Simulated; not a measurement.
## MoN₂: geometry relaxation (part 1 of 3)

- system: MoN₂ (6 atoms in the cell)
- method: DFT PBEsol, scalar-relativistic, plane waves, PAW, no spin polarisation

The structure derives from a Materials Project entry. It belongs to a series of runs on one base structure; here: cell sheared at random, sigma 0.06, atoms nudged by 0.01 A; relaxed back.

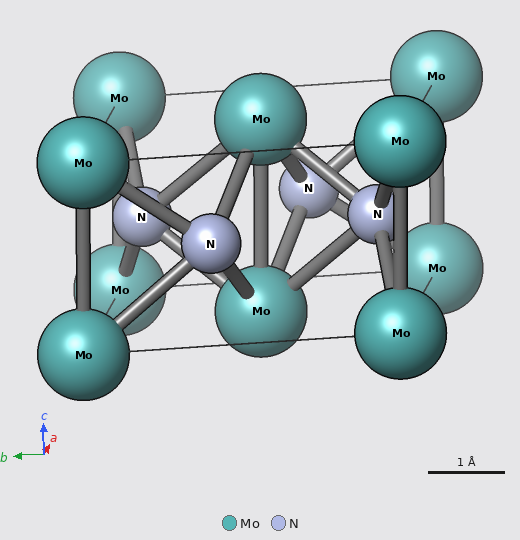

Figure 1. The structure as given in the input (ball-and-stick view of the cell of the calculation, seen at an oblique angle). An atom can appear more than once, as a periodic image.

### Input
```yaml
crystal:
  lattice:
    - [4.4793992862, 0.0744017806, -0.0500039351]
    - [0.0744017806, 4.2775366693, -0.2023037849]
    - [-0.0318273187, -0.1287656065, 2.6115469632]
  atoms:
    - { symbol: Mo, position: [0.5028973859, 0.4979916455, 0.0006450816] }
    - { symbol: Mo, position: [-0.0037133546, -3.07511e-05, 0.0015584861] }
    - { symbol: "N", position: [0.8884449726, 0.3902506881, 0.4985042253] }
    - { symbol: "N", position: [0.1143761225, 0.6103742182, 0.496908054] }
    - { symbol: "N", position: [0.3863459651, 0.1167563307, 0.5029789788] }
    - { symbol: "N", position: [0.6116489085, 0.8846578686, 0.4994051742] }
basis:
  ecutwfc: 420
kpoints:
  mp_grid: { grid: [8, 8, 12] }
hamiltonian:
  xc: pbesol
scf:
  occupations: { method: gaussian, width: 0.15 }
output:
  forces: true
  stress: true
  eigenvalues: true
relax:
  adjacent_minimum: "off"
  f_tol: 0.01
  max_steps: 80
```

Run on 2 threads of Arm Neoverse V1, 24 GiB of memory available, shared host.

Run as:
```bash
dft run input.yaml --threads 2 --pin off --max-ram 5120MiB --backend cpu --events-out ev --progress --plain --runs-dir out
```

### Log
```
Warning: output.stress: scf.convergence.dr2_threshold = 1e-7 eV (the SCF's general default) is looser than the 6e-10 eV advised for a printed stress (1e-10 eV for each atom of the cell: 6). What an SCF threshold leaves in a stress goes as its square root, and in the free energy as the threshold itself, and one threshold admits the most on a small cell: of the crystals measured, under no hybrid functional and no lock of the moments, on runs that ended without the residual-converged pass, on stresses that held no estimate of that error, the worst erred by over 100 MPa in a component at 1e-7 eV an atom and by under 5 at 1e-10. Every solve of this run answers to scf.convergence.dr2_threshold, and the tensor of one is reported: a single SCF on the reported geometry and on this run's grids (its basis.xc_grid and basis.ecutrho_ratio typed), with scf.convergence.dr2_threshold at 6e-10 eV or tighter, prints it and tightens no other solve. Else set scf.convergence.dr2_threshold to 6e-10 eV or tighter. The threshold is an SCF's pass mark: one that does not reach it within its budget of iterations ends unconverged, or closes short of it on a stop that the run arms, and scf.convergence.dr2_threshold's page says what that costs each kind of run
Engine: dft, aarch64-unknown-linux-gnu
Pseudopotentials: kind: paw
Pseudopotential: Mo, paw, valence charge 14, recommended cutoff 420 eV (normal), Mo.paw
Pseudopotential: N, paw, valence charge 5, recommended cutoff 420 eV (normal), N.paw
Functional definition: PBEsol
  exchange = pbesol_x
  correlation = pbesol_c
Crystal: 6 atoms, lattice volume = 49.902 Å³
Basis set: ecut = 420 eV, 985 PW (Γ), exchange–correlation on 60×60×36 points (8 copies of the dense FFT grid, shifted against one another)
Bands: 30, of which v1, the nominal top of the filled ones, is band 24 counted from 1 (23 counted from 0)
Symmetry: 1 space group operations
Space group: P1 (ITA 1), of the structure as read, at distance tolerance 3.7e-5 Å
k-points: 388 of 768 (time reversal used)
Non-local potential: Mo, projectors of the file, l = 0: 3, l = 1: 2, l = 2: 2, l = 3: 1
Non-local potential: N, projectors of the file, l = 0: 2, l = 1: 2, l = 2: 1
PAW form: soft (Blöchl's): semilocal exchange-correlation on the pseudo side does not see the compensation charge
PAW frozen core: Mo, regenerated for the run's functional, and the local potential with it (the file was generated under x = pbe(κ = 0.804, μ = 0.2195149727645171), c = pbe(β = 0.06672455060314922))
PAW frozen core: N, regenerated for the run's functional, and the local potential with it (the file was generated under x = pbe(κ = 0.804, μ = 0.2195149727645171), c = pbe(β = 0.06672455060314922))
PAW one-centre angular grid: Mo, 590 points (default); XC on 64 Gauss nodes
PAW one-centre angular grid: N, 110 points (default); XC on 64 Gauss nodes
Initial density: superposition of atomic densities (neutral atoms: chi_scale 0, normalization atom), corrected by the library's trained network
Initial wavefunctions: pseudopotential atomic-orbital guess
Functional: x = pbesol(κ = 0.804, μ = 0.12345679012345678), c = pbesol(β = 0.046)
SCF iter   1: F=—  HF=-11308.799370 eV  |F-HF|=—  |Δ(HF+E_count)|=         —  Δρ=1.28e-2  dr2=4.45e-2  ethr=1.77e-3  ⟨swp⟩=5.0  Hψ=48582  notcnv=0
preconditioner: auto → Kerker (q_TF=auto, 2.711 Å⁻¹)  [metal: Δε(μ)=0.006 eV  Ē_g=10.253 eV  σ=0.150 eV  W_gap=0.02  n_scr=12 (ndim 8)  ℏωp=29.7 eV  f_vac=0.000  D(μ)=1.76/eV (n_scr^D=10)]
SCF iter   2: F=—  HF=-11308.790770 eV  |F-HF|=—  |Δ(HF+E_count)|=   8.60e-3  Δρ=6.86e-3  dr2=1.36e-2  ethr=9.26e-5  ⟨swp⟩=1.2  Hψ=15669  notcnv=0
SCF iter   3: F=—  HF=-11308.787287 eV  |F-HF|=—  |Δ(HF+E_count)|=   3.48e-3  Δρ=7.65e-4  dr2=3.09e-4  ethr=2.84e-5  ⟨swp⟩=2.8  Hψ=19731  notcnv=0
SCF iter   4: F=—  HF=-11308.787301 eV  |F-HF|=—  |Δ(HF+E_count)|=   1.47e-5  Δρ=1.91e-4  dr2=2.49e-5  ethr=6.43e-7  ⟨swp⟩=2.5  Hψ=17426  notcnv=0
iter 5 did not close the SCF: its close was put off for the readings that it lacked (scf_convergence_deferred on its scf_iter line)
SCF iter   5: F=-11308.787295 eV  HF=-11308.787296 eV  |F-HF|=1.14e-6  |Δ(HF+E_count)|=   5.57e-6  Δρ=5.42e-5  dr2=2.05e-6  ethr=5.19e-8  ⟨swp⟩=2.5  Hψ=16978  notcnv=0
SCF iter   6: F=-11308.787296 eV  HF=-11308.787296 eV  |F-HF|=5.36e-8  |Δ(HF+E_count)|=   3.04e-7  Δρ=1.39e-5  dr2=1.07e-7  ethr=4.26e-9  ⟨swp⟩=5.5  Hψ=45342  notcnv=0
SCF 1 converged in 6 iterations: F = -11308.787296 eV  dr2 = 1.07e-7
  greatest PAW one-centre occupation: 0.999 electrons in one spin orbital (limit 2), on the Mo atom at site 0 (counted from 0), in its partial waves of l = 0
relax step   1: F+E_penalty+E_count = -11308.78729554 eV  Δ(F+E_penalty+E_count) = +0.000e0 eV  max|allowed force component| = 1.197e0 eV/Å  Δτ_max = 0.0000 Å  (6 SCF iters, dr2 threshold 2.50e-6 eV, accepted)
Initial density: handed on by an earlier stage of this run
Initial wavefunctions: those handed on with the density
iter 1 solved again at ethr=8.22e-6 eV; its pass at ethr=3.10e-3 eV (dr2=3.94e-3 eV) is discarded
SCF iter   1: F=—  HF=-11308.828704 eV  |F-HF|=—  |Δ(HF+E_count)|=         —  Δρ=4.16e-3  dr2=3.89e-3  ethr=8.22e-6  ⟨swp⟩=2.0  Hψ=38518  notcnv=0  defer=419
preconditioner: auto → Kerker (q_TF=auto, 2.711 Å⁻¹)  [metal: Δε(μ)=0.002 eV  Ē_g=10.251 eV  σ=0.150 eV  W_gap=0.01  n_scr=12 (ndim 8)  ℏωp=29.7 eV  f_vac=0.000  D(μ)=1.72/eV (n_scr^D=10)]
SCF iter   2: F=—  HF=-11308.828120 eV  |F-HF|=—  |Δ(HF+E_count)|=   5.83e-4  Δρ=2.32e-3  dr2=1.28e-3  ethr=8.11e-6  ⟨swp⟩=1.0  Hψ=11216  notcnv=0  defer=419
SCF iter   3: F=—  HF=-11308.827755 eV  |F-HF|=—  |Δ(HF+E_count)|=   3.65e-4  Δρ=2.53e-4  dr2=2.74e-5  ethr=2.67e-6  ⟨swp⟩=2.3  Hψ=17151  notcnv=0  defer=419
iter 4 did not close the SCF: its close was put off for the readings that it lacked (scf_convergence_deferred on its scf_iter line)
SCF iter   4: F=-11308.827751 eV  HF=-11308.827752 eV  |F-HF|=1.29e-6  |Δ(HF+E_count)|=   2.85e-6  Δρ=7.79e-5  dr2=2.54e-6  ethr=5.70e-8  ⟨swp⟩=2.3  Hψ=17689  notcnv=0  defer=419
iter 5 did not close the SCF: its close was put off for the readings that it lacked (scf_convergence_deferred on its scf_iter line)
SCF iter   5: F=-11308.827752 eV  HF=-11308.827752 eV  |F-HF|=1.64e-7  |Δ(HF+E_count)|=   2.88e-7  Δρ=1.47e-5  dr2=2.28e-7  ethr=5.29e-9  ⟨swp⟩=2.3  Hψ=18528  notcnv=0  defer=419
SCF iter   6: F=-11308.827752 eV  HF=-11308.827752 eV  |F-HF|=1.28e-8  |Δ(HF+E_count)|=   4.25e-8  Δρ=4.48e-6  dr2=1.87e-8  ethr=4.74e-10  ⟨swp⟩=4.9  Hψ=35969  notcnv=0
SCF 2 converged in 6 iterations: F = -11308.827752 eV  dr2 = 1.87e-8
relax step   2: F+E_penalty+E_count = -11308.82775203 eV  Δ(F+E_penalty+E_count) = -4.046e-2 eV  max|allowed force component| = 5.232e-1 eV/Å  Δτ_max = 0.0266 Å  (6 SCF iters, dr2 threshold 8.96e-5 eV, accepted)
SCF iter   1: F=—  HF=-11308.839999 eV  |F-HF|=—  |Δ(HF+E_count)|=         —  Δρ=3.07e-3  dr2=2.21e-3  ethr=2.64e-5  ⟨swp⟩=2.8  Hψ=26976  notcnv=0  defer=313
preconditioner: auto → Kerker (q_TF=auto, 2.711 Å⁻¹)  [metal: Δε(μ)=0.005 eV  Ē_g=10.279 eV  σ=0.150 eV  W_gap=0.02  n_scr=12 (ndim 8)  ℏωp=29.7 eV  f_vac=0.000  D(μ)=1.68/eV (n_scr^D=10)]
SCF iter   2: F=—  HF=-11308.839679 eV  |F-HF|=—  |Δ(HF+E_count)|=   3.20e-4  Δρ=1.66e-3  dr2=6.56e-4  ethr=4.61e-6  ⟨swp⟩=1.0  Hψ=14744  notcnv=0  defer=321
SCF iter   3: F=—  HF=-11308.839495 eV  |F-HF|=—  |Δ(HF+E_count)|=   1.84e-4  Δρ=1.66e-4  dr2=1.38e-5  ethr=1.37e-6  ⟨swp⟩=2.0  Hψ=17407  notcnv=0  defer=321
iter 4 did not close the SCF: its close was put off for the readings that it lacked (scf_convergence_deferred on its scf_iter line)
SCF iter   4: F=-11308.839493 eV  HF=-11308.839494 eV  |F-HF|=1.04e-6  |Δ(HF+E_count)|=   1.27e-6  Δρ=5.28e-5  dr2=1.77e-6  ethr=2.87e-8  ⟨swp⟩=2.8  Hψ=17662  notcnv=0  defer=321
iter 5 did not close the SCF: its close was put off for the readings that it lacked (scf_convergence_deferred on its scf_iter line)
SCF iter   5: F=-11308.839493 eV  HF=-11308.839493 eV  |F-HF|=1.32e-7  |Δ(HF+E_count)|=   3.42e-7  Δρ=1.36e-5  dr2=1.82e-7  ethr=3.69e-9  ⟨swp⟩=2.4  Hψ=16581  notcnv=0  defer=321
SCF iter   6: F=-11308.839493 eV  HF=-11308.839493 eV  |F-HF|=5.70e-9  |Δ(HF+E_count)|=   3.33e-8  Δρ=3.54e-6  dr2=9.11e-9  ethr=3.79e-10  ⟨swp⟩=4.6  Hψ=34770  notcnv=0
SCF 3 converged in 6 iterations: F = -11308.839493 eV  dr2 = 9.11e-9
  greatest PAW one-centre occupation: 0.999 electrons in one spin orbital (limit 2), on the Mo atom at site 1 (counted from 0), in its partial waves of l = 0
relax step   3: F+E_penalty+E_count = -11308.83949339 eV  Δ(F+E_penalty+E_count) = -1.174e-2 eV  max|allowed force component| = 7.416e-2 eV/Å  Δτ_max = 0.0143 Å  (6 SCF iters, dr2 threshold 1.71e-5 eV, accepted)
SCF iter   1: F=—  HF=-11308.839796 eV  |F-HF|=—  |Δ(HF+E_count)|=         —  Δρ=1.02e-3  dr2=2.41e-4  ethr=6.69e-6  ⟨swp⟩=2.0  Hψ=24100  notcnv=0
preconditioner: auto → Kerker (q_TF=auto, 2.711 Å⁻¹)  [metal: Δε(μ)=0.004 eV  Ē_g=10.281 eV  σ=0.150 eV  W_gap=0.02  n_scr=12 (ndim 8)  ℏωp=29.7 eV  f_vac=0.000  D(μ)=1.68/eV (n_scr^D=10)]
SCF iter   2: F=—  HF=-11308.839856 eV  |F-HF|=—  |Δ(HF+E_count)|=   6.00e-5  Δρ=5.68e-4  dr2=8.29e-5  ethr=5.02e-7  ⟨swp⟩=1.0  Hψ=14744  notcnv=0
SCF iter   3: F=—  HF=-11308.839842 eV  |F-HF|=—  |Δ(HF+E_count)|=   1.38e-5  Δρ=6.63e-5  dr2=3.75e-6  ethr=1.73e-7  ⟨swp⟩=2.5  Hψ=16157  notcnv=0
SCF iter   4: F=—  HF=-11308.839841 eV  |F-HF|=—  |Δ(HF+E_count)|=   7.76e-7  Δρ=2.67e-5  dr2=4.14e-7  ethr=7.81e-9  ⟨swp⟩=2.0  Hψ=15310  notcnv=0
iter 5 did not close the SCF: its close was put off for the readings that it lacked (scf_convergence_deferred on its scf_iter line)
SCF iter   5: F=-11308.839841 eV  HF=-11308.839841 eV  |F-HF|=4.07e-9  |Δ(HF+E_count)|=   8.67e-8  Δρ=4.24e-6  dr2=8.02e-9  ethr=8.62e-10  ⟨swp⟩=2.0  Hψ=15839  notcnv=0
SCF iter   6: F=-11308.839841 eV  HF=-11308.839841 eV  |F-HF|=3.31e-10  |Δ(HF+E_count)|=  6.00e-10  Δρ=1.09e-6  dr2=5.22e-10  ethr=1.67e-11  ⟨swp⟩=4.9  Hψ=38059  notcnv=0
SCF 4 converged in 6 iterations: F = -11308.839841 eV  dr2 = 5.22e-10
relax step   4: F+E_penalty+E_count = -11308.83984107 eV  Δ(F+E_penalty+E_count) = -3.477e-4 eV  max|allowed force component| = 7.017e-2 eV/Å  Δτ_max = 0.0056 Å  (6 SCF iters, dr2 threshold 3.44e-7 eV, accepted)
SCF iter   1: F=—  HF=-11308.845285 eV  |F-HF|=—  |Δ(HF+E_count)|=         —  Δρ=8.29e-3  dr2=1.63e-2  ethr=3.44e-4  ⟨swp⟩=3.0  Hψ=29072  notcnv=0  defer=434
preconditioner: auto → Kerker (q_TF=auto, 2.711 Å⁻¹)  [metal: Δε(μ)=0.006 eV  Ē_g=10.294 eV  σ=0.150 eV  W_gap=0.02  n_scr=12 (ndim 8)  ℏωp=29.7 eV  f_vac=0.000  D(μ)=1.60/eV (n_scr^D=8)]
SCF iter   2: F=—  HF=-11308.843723 eV  |F-HF|=—  |Δ(HF+E_count)|=   1.56e-3  Δρ=4.60e-3  dr2=5.61e-3  ethr=3.39e-5  ⟨swp⟩=1.0  Hψ=14747  notcnv=0  defer=431
SCF iter   3: F=—  HF=-11308.842804 eV  |F-HF|=—  |Δ(HF+E_count)|=   9.20e-4  Δρ=5.48e-4  dr2=2.62e-4  ethr=1.17e-5  ⟨swp⟩=2.4  Hψ=16076  notcnv=0  defer=431
SCF iter   4: F=—  HF=-11308.842797 eV  |F-HF|=—  |Δ(HF+E_count)|=   6.68e-6  Δρ=2.19e-4  dr2=2.79e-5  ethr=5.46e-7  ⟨swp⟩=2.0  Hψ=15364  notcnv=0  defer=431
SCF iter   5: F=—  HF=-11308.842791 eV  |F-HF|=—  |Δ(HF+E_count)|=   5.80e-6  Δρ=3.44e-5  dr2=5.60e-7  ethr=5.82e-8  ⟨swp⟩=2.0  Hψ=15813  notcnv=0  defer=431
SCF iter   6: F=-11308.842791 eV  HF=-11308.842791 eV  |F-HF|=1.02e-8  |Δ(HF+E_count)|=   4.34e-8  Δρ=7.12e-6  dr2=2.18e-8  ethr=6.41e-10  ⟨swp⟩=9.0  Hψ=49181  notcnv=0
SCF 5 converged in 6 iterations: F = -11308.842791 eV  dr2 = 2.18e-8
relax step   5: F+E_penalty+E_count = -11308.84279135 eV  Δ(F+E_penalty+E_count) = -2.950e-3 eV  max|allowed force component| = 3.298e-1 eV/Å  Δτ_max = 0.0483 Å  (6 SCF iters, dr2 threshold 3.08e-7 eV, accepted)
```

Cost: the PBEsol relaxation behind this (6 atoms in its input) took 6.3 min of wall time on 2 threads of Arm Neoverse V1. The machine was shared with other jobs. The program was a development build.
